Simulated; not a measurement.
# A hop: V_Be in Be₂C

A Be vacancy in Be₂C (Fm3̄m), in a supercell of 192 atoms with charge −2. A path for a Be atom between two relaxed sites was found by the nudged elastic band method with three images, the highest of which climbs to the saddle (PBEsol). Points are images; the line only guides the eye.

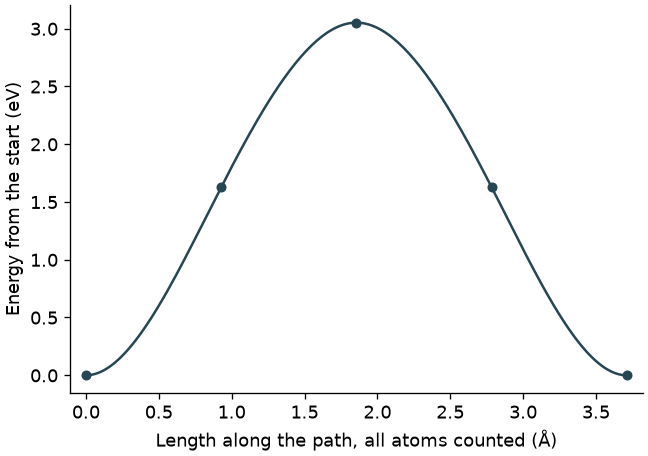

The barrier is 3.05 eV, the same both ways to within 0.01 eV. At the highest image the moving Be atom is 1.79 Å from its nearest neighbour, a C atom, against 1.81 Å at the start. With an assumed attempt frequency of 10¹³ per second, that means practically no hops at 300 K. No image-charge correction is applied; it largely cancels along a path at fixed charge. The host's structure is taken as given; whether Be₂C has it at room conditions isn't tested.

Unless a measurement is named, the values are calculated.

Measured cost: 18 min on 4 threads of Arm Neoverse V2, shared host (nudged elastic band, PBEsol, Be127C64, 191 atoms, charge -2, k-mesh 1×1×1, cutoff 420 eV).
